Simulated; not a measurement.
# Single-point calculation, with input and output: Cu3Sn

The run: single-point calculation of Cu3Sn (P1, 8 atoms in the cell). Method and program: DFT r2SCAN, scalar-relativistic, plane waves, PAW, no spin polarisation.

The structure derives from a Materials Project entry. It belongs to a series of runs on one base structure; here: all atoms moved at random, sigma 0.4 A a component. Figures and captions count atoms from 1; the log counts them from 0 in places.

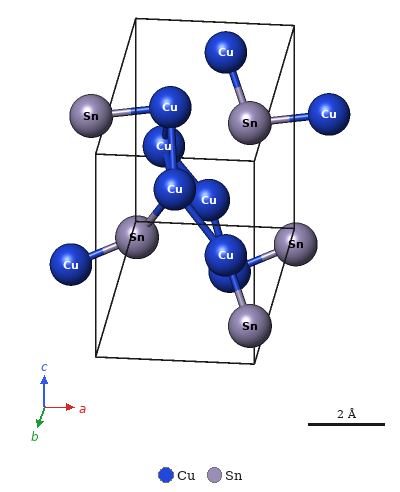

Figure 1. The structure (ball-and-stick view of the cell of the calculation, set on other vectors, seen at an oblique angle; bonded neighbours outside the cell are drawn too).

The input
```yaml
crystal:
  lattice:
    - [5.4820730922, 0.0, 0.0]
    - [-2.7410365461, 4.7476145632, 0.0]
    - [0.0, 0.0, 4.3135842804]
  atoms:
    - { symbol: Cu, position: [0.0746257727, 0.7464752526, 0.65091292] }
    - { symbol: Cu, position: [0.3537667094, 0.0770469218, 0.3161782972] }
    - { symbol: Cu, position: [0.7110032931, 0.5026613361, 0.2706246904] }
    - { symbol: Cu, position: [0.3269224592, 0.5091624408, 0.7981856767] }
    - { symbol: Cu, position: [0.6125818388, 0.8866280983, 0.64375457] }
    - { symbol: Cu, position: [0.8091457574, 0.1704629993, 0.3389328832] }
    - { symbol: Sn, position: [0.3601273444, 0.7131082716, 0.17159383] }
    - { symbol: Sn, position: [0.7518268249, 0.3944546795, 0.8098171325] }
basis:
  ecutwfc: 500
kpoints:
  mp_grid: { grid: [6, 6, 8] }
hamiltonian:
  xc: r2scan
scf:
  occupations: { method: gaussian, width: 0.15 }
output:
  forces: true
  stress: true
  eigenvalues: true
```

Launch command:
```bash
dft run input.yaml --threads 2 --pin off --max-ram 5120MiB --backend cpu --events-out ev --progress --plain --runs-dir out
```

Log
```
Engine: dft, x86_64-unknown-linux-gnu
Pseudopotentials: kind: paw
Pseudopotential: Cu, paw, valence charge 19, recommended cutoff 500 eV (meta_gga), Cu.paw
Pseudopotential: Sn, paw, valence charge 14, recommended cutoff 500 eV (meta_gga), Sn.paw
Functional definition: r2SCAN
  parameter k0 = 0.174
  parameter k1 = 0.065
  parameter a1 = 4.9479
  exchange = r2scan_x(k0 = k0, k1 = k1, a1 = a1)
  correlation = r2scan_c
Crystal: 8 atoms, lattice volume = 112.269 Å³
Basis set: ecut = 500 eV, 2859 PW (Γ), exchange–correlation on 160×160×128 points (64 copies of the dense FFT grid, shifted against one another)
Bands: 86, of which v1, the nominal top of the filled ones, is band 71 counted from 1 (70 counted from 0)
Symmetry: 1 space group operations
Space group: P1 (ITA 1), of the structure as read, at distance tolerance 4.8e-5 Å
k-points: 148 of 288 (time reversal used)
Non-local potential: Cu, projectors of the file, l = 0: 3, l = 1: 2, l = 2: 3, l = 3: 1
Non-local potential: Sn, projectors of the file, l = 0: 2, l = 1: 2, l = 2: 2, l = 3: 2
PAW form: soft (Blöchl's): semilocal exchange-correlation on the pseudo side does not see the compensation charge
PAW frozen core: Cu, regenerated for the run's functional (the file was generated under x = pbe(κ = 0.804, μ = 0.2195149727645171), c = pbe(β = 0.06672455060314922))
PAW frozen core: Sn, regenerated for the run's functional (the file was generated under x = pbe(κ = 0.804, μ = 0.2195149727645171), c = pbe(β = 0.06672455060314922))
PAW one-centre angular grid: Cu, 590 points (default); XC on 160 Gauss nodes
PAW one-centre angular grid: Sn, 590 points (default); XC on 249 of its mesh's 2787 points in the sphere
Initial density: superposition of atomic densities (neutral atoms: chi_scale 0, normalization atom), corrected by the library's trained network
Initial wavefunctions: pseudopotential atomic-orbital guess
Functional: x = r2scan, c = r2scan; τ floored in thin density (d = 2e-4 eV/Å³)
SCF iter   1: F=—  HF=-51851.127245 eV  |F-HF|=—  |Δ(HF+E_count)|=         —  Δρ=3.18e-2  dr2=6.53e-1  dr2_τ=7.62e-2  ethr=1.77e-3  ⟨swp⟩=5.1  Hψ=45994  notcnv=0  defer=354
preconditioner: auto → LDOS  [metal: Δε(μ)=0.016 eV  Ē_g=14.726 eV  σ=0.150 eV  W_gap=0.06  n_scr=44 (ndim 8)  ℏωp=34.0 eV  f_vac=0.040  D(μ)=2.25/eV (n_scr^D=8)  β→1.0]
SCF iter   2: F=—  HF=-51851.762781 eV  |F-HF|=—  |Δ(HF+E_count)|=   6.36e-1  Δρ=6.37e-2  dr2=2.49e0  dr2_τ=1.58e-2  ethr=4.60e-4  ⟨swp⟩=2.9  Hψ=26732  notcnv=0  defer=1188  recentre
SCF iter   3: F=—  HF=-51851.113008 eV  |F-HF|=—  |Δ(HF+E_count)|=   6.50e-1  Δρ=1.25e-2  dr2=1.05e-1  dr2_τ=7.55e-4  ethr=4.60e-4  ⟨swp⟩=2.2  Hψ=25177  notcnv=0  defer=1174
SCF iter   4: F=—  HF=-51851.093962 eV  |F-HF|=—  |Δ(HF+E_count)|=   1.90e-2  Δρ=1.97e-3  dr2=3.67e-3  dr2_τ=5.17e-5  ethr=7.41e-5  ⟨swp⟩=2.0  Hψ=18054  notcnv=0  defer=1170
SCF iter   5: F=—  HF=-51851.093365 eV  |F-HF|=—  |Δ(HF+E_count)|=   5.97e-4  Δρ=7.19e-4  dr2=4.46e-4  dr2_τ=6.86e-6  ethr=2.58e-6  ⟨swp⟩=2.0  Hψ=16901  notcnv=0  defer=1170
SCF iter   6: F=—  HF=-51851.093396 eV  |F-HF|=—  |Δ(HF+E_count)|=   3.14e-5  Δρ=3.27e-4  dr2=9.35e-5  dr2_τ=2.19e-6  ethr=3.14e-7  ⟨swp⟩=2.0  Hψ=16955  notcnv=0  defer=1170
SCF iter   7: F=—  HF=-51851.093457 eV  |F-HF|=—  |Δ(HF+E_count)|=   6.02e-5  Δρ=9.80e-5  dr2=1.00e-5  dr2_τ=3.06e-7  ethr=6.58e-8  ⟨swp⟩=2.0  Hψ=17052  notcnv=0  defer=1170
SCF iter   8: F=—  HF=-51851.093467 eV  |F-HF|=—  |Δ(HF+E_count)|=   1.09e-5  Δρ=4.60e-5  dr2=1.66e-6  dr2_τ=2.60e-8  ethr=7.06e-9  ⟨swp⟩=2.0  Hψ=18560  notcnv=0  defer=1170
SCF iter   9: F=—  HF=-51851.093468 eV  |F-HF|=—  |Δ(HF+E_count)|=   7.11e-7  Δρ=1.82e-5  dr2=2.58e-7  dr2_τ=4.00e-9  ethr=1.17e-9  ⟨swp⟩=2.0  Hψ=21938  notcnv=0  defer=1170
SCF iter  10: F=-51851.093468 eV  HF=-51851.093468 eV  |F-HF|=2.27e-8  |Δ(HF+E_count)|=   2.11e-7  Δρ=5.52e-6  dr2=4.11e-8  dr2_τ=9.36e-10  ethr=7.04e-11  ⟨swp⟩=11.1  Hψ=62716  notcnv=0
SCF 1 converged in 10 iterations: F = -51851.093468 eV  dr2 = 4.11e-8
  greatest PAW one-centre occupation: 1.000 electrons in one spin orbital (limit 2), on the Cu atom at site 4 (counted from 0), in its partial waves of l = 0
```

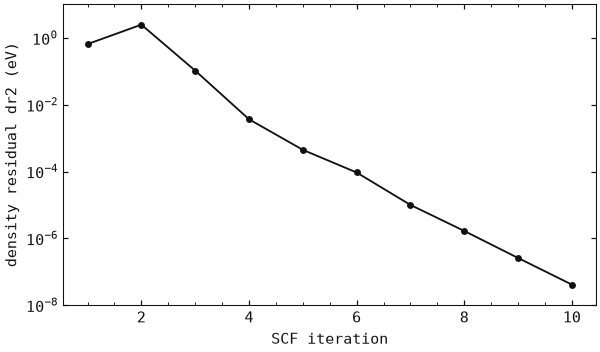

Figure 2. Convergence of the self-consistent field: density residual dr2 against the SCF iteration. The residual comes down, with one marked jump up, by a factor of about 4, at step 2.

```
SCF converged after 10 iterations
Free energy (F): -51851.093468 eV
Harris-Foulkes:  -51851.093468 eV  (|F-HF|=2.27e-8)
Internal energy: -51851.067355 eV  (E = F + TS)
E sigma→0 (E₀):  -51851.080412 eV
Entropy (-TS):   -0.026113 eV (-3.264 meV/atom)
Fermi energy:    16.414605 eV
--- Per-component energies (eV) ---
  E_band       = -2515.502851
  E_kinetic    = 2212.325412
  E_local      = -31011.712667  (includes V_loc(G=0)·N_el)
  E_nonlocal   = 2346.219353
  E_hartree    = 14285.227541
  E_xc         = -1263.958146
  E_vxc        = -975.741910  (∫ρ·V_xc dr)
  E_paw        = -18416.873770  (= ΣΔE_a)
  E_vpaw       = -3726.148894  (= ΣTr[D̂ρ^β])
  E_aug_tail   = 0.000915  (compensation charges beyond the density's cutoff)
  E_vtau       = 69.116904  (kinetic-family band-sum trace: ∫τ·v_τ [+ j·A + Jᵃ·Aᵃ] dr)
  E_ewald      = -20001.959984
  E_core_change = -0.336008  (= ΣΔE_core)
  E_smearing   = -0.026113  (= −TS)
  E_closure    = 0.000000  (closes the sum)
  Σ components = -51851.093468   (vs F -51851.093468, Δ=0.00e0)
--- Forces (eV/Å), atoms counted from 1 ---
  atom   1  Cu     3.25147370     8.62429453    -2.51877671
  atom   2  Cu    -4.83730891     4.36501074     0.87365445
  atom   3  Cu    -2.89472124     5.19653928     3.58468865
  atom   4  Cu     1.65149095   -12.25731284    -9.40021453
  atom   5  Cu     1.80631739    -0.26555313     4.15297951
  atom   6  Cu     4.81143074     3.78213705    -5.08253648
  atom   7  Sn    -0.70401002     0.45925250     8.11955573
  atom   8  Sn    -3.08467878    -9.90439013     0.27069770
  max |Σ_I F_I| component: 4.83e-5 eV/Å
--- Stress (GPa, compression-positive) ---
       24.818805       6.352300     -18.344034
        6.352300      84.350644      -0.339422
      -18.344035      -0.339419      77.997939
  P = ⅓ Tr σ = 62.3891 GPa (623.891 kbar)
--- Band table (eV; the first three rows and the last of 148) ---
  k-point 0: bands = ["-101.5069", "-101.2801", "-101.1604", "-101.0428", "-100.9005", "-100.8585", "-57.6485", "-57.4269", "-57.3161", "-57.2899", "-57.2200", "-57.1497", "-57.0948", "-57.0431", "-56.9079", "-56.8935", "-56.8628", "-56.8447", "-56.7450", "-56.7071", "-56.6670", "-56.6392", "-56.6238", "-56.5871", "-6.8527", "-6.6873", "-6.6314", "-6.6056", "-6.4627", "-6.3659", "-6.3422", "-6.3265", "-6.3031", "-6.2493", "3.6374", "7.1390", "9.6242", "9.8920", "10.1265", "10.1923", "10.3557", "10.5112", "10.7462", "10.8868", "10.9095", "11.3858", "11.4661", "11.5499", "11.5647", "11.8936", "12.0399", "12.0887", "12.1995", "12.3688", "12.4822", "12.5588", "12.7211", "12.8544", "12.8796", "12.9893", "13.1578", "13.2956", "13.3763", "13.4203", "13.5963", "13.6809", "13.9301", "14.0757", "14.4122", "15.5616", "15.7802", "16.1174", "16.5227", "19.2504", "20.1790", "20.7207", "21.0394", "22.0723", "22.6575", "23.3244", "23.7531", "24.1373", "24.7227", "24.9665", "25.6223", "26.5061"]
  k-point 1: bands = ["-101.5069", "-101.2801", "-101.1604", "-101.0428", "-100.9005", "-100.8586", "-57.6485", "-57.4270", "-57.3162", "-57.2899", "-57.2200", "-57.1496", "-57.0948", "-57.0431", "-56.9078", "-56.8935", "-56.8628", "-56.8447", "-56.7450", "-56.7071", "-56.6669", "-56.6392", "-56.6238", "-56.5871", "-6.8535", "-6.6863", "-6.6311", "-6.6049", "-6.4614", "-6.3697", "-6.3415", "-6.3250", "-6.3045", "-6.2494", "3.7680", "7.1324", "9.6547", "9.7698", "10.1500", "10.1695", "10.3280", "10.4767", "10.7433", "10.8841", "11.0094", "11.3415", "11.4640", "11.5234", "11.5624", "11.8656", "11.9985", "12.1110", "12.2335", "12.3468", "12.5183", "12.5609", "12.7390", "12.8099", "12.8734", "12.9890", "13.1485", "13.2283", "13.3179", "13.4063", "13.5440", "13.7470", "13.8859", "14.1019", "14.3489", "15.4607", "15.8501", "16.1188", "17.3595", "18.5901", "19.3522", "19.9988", "20.8345", "21.3294", "22.5010", "23.5921", "24.4669", "24.6102", "25.5348", "26.2196", "26.7165", "27.1015"]
  k-point 2: bands = ["-101.5069", "-101.2800", "-101.1604", "-101.0428", "-100.9005", "-100.8586", "-57.6485", "-57.4270", "-57.3165", "-57.2899", "-57.2200", "-57.1495", "-57.0947", "-57.0432", "-56.9078", "-56.8935", "-56.8629", "-56.8447", "-56.7450", "-56.7072", "-56.6668", "-56.6392", "-56.6239", "-56.5871", "-6.8556", "-6.6840", "-6.6309", "-6.6027", "-6.4580", "-6.3779", "-6.3406", "-6.3223", "-6.3075", "-6.2495", "4.1535", "6.9947", "9.3135", "9.7807", "10.0200", "10.2465", "10.3314", "10.6273", "10.7345", "10.8801", "11.0976", "11.3073", "11.3347", "11.5186", "11.5905", "11.7714", "12.0070", "12.1508", "12.2161", "12.3599", "12.5419", "12.5948", "12.6934", "12.7872", "12.8806", "12.9813", "13.0590", "13.2141", "13.3325", "13.4370", "13.5523", "13.7339", "13.8786", "14.2263", "14.4311", "15.4306", "15.8585", "16.2697", "16.9431", "18.1188", "18.6337", "19.5702", "19.7834", "20.5970", "21.2121", "25.3707", "26.1276", "26.4641", "27.2212", "27.4759", "28.0387", "28.3059"]
  k-point 147: bands = ["-101.5069", "-101.2800", "-101.1604", "-101.0428", "-100.9005", "-100.8586", "-57.6486", "-57.4272", "-57.3169", "-57.2897", "-57.2199", "-57.1484", "-57.0954", "-57.0434", "-56.9075", "-56.8934", "-56.8631", "-56.8446", "-56.7457", "-56.7068", "-56.6665", "-56.6390", "-56.6240", "-56.5877", "-6.8581", "-6.6759", "-6.6245", "-6.6046", "-6.4498", "-6.3742", "-6.3444", "-6.3373", "-6.3139", "-6.2452", "5.9561", "6.3466", "8.2816", "8.8192", "9.8742", "10.2129", "10.4311", "10.6280", "10.7235", "10.8722", "11.0177", "11.2950", "11.4596", "11.5341", "11.6773", "11.7975", "11.8599", "12.0894", "12.1947", "12.3083", "12.3690", "12.5265", "12.6518", "12.7726", "12.8414", "12.9027", "12.9582", "13.0029", "13.1732", "13.3188", "13.4287", "13.6469", "13.7801", "13.8798", "14.3447", "14.7350", "15.1289", "15.4479", "19.6779", "19.7518", "20.7966", "21.4726", "21.7930", "21.9405", "22.8062", "23.1194", "24.3407", "25.0506", "26.2183", "26.3420", "26.5968", "27.1461"]
```

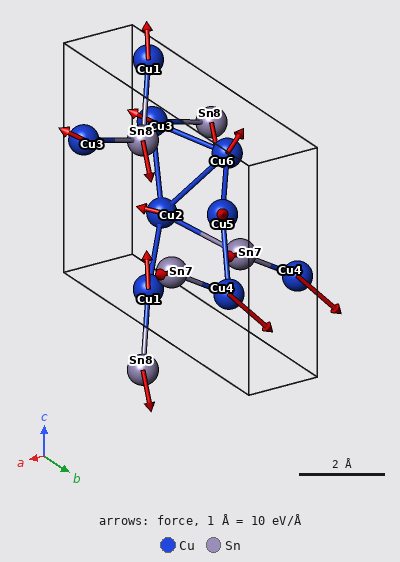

Figure 3. Forces on the atoms as red arrows (ball-and-stick view of the cell of the calculation, set on other vectors, seen slightly off an axis; bonded neighbours outside the cell are drawn too; atoms are numbered from 1 in the order of the input). The largest act on Cu4 (15.53 eV/Å); Sn8 (10.38 eV/Å); Cu1 (9.55 eV/Å); Sn7 (8.16 eV/Å), among others. The geometry is not a stationary point of this energy.

Summary

- outcome: converged
- space group (tolerance 0.01 Å): P1 (1)
- electrons treated: 142
- free energy: −51851.0935 eV
- Fermi energy: 16.415 eV
- gap on the k-point mesh: none (metallic)
- pressure: 62.39 GPa
- largest force (length of the vector): 15.535 eV/Å
- hardware: 2 threads of Intel Xeon @ 2.50GHz (Skylake/Cascade Lake), 189 GiB of memory available, shared host
- wall time: 4.4 min (CPU time 8.5 min)
- peak memory: 1.5 GiB
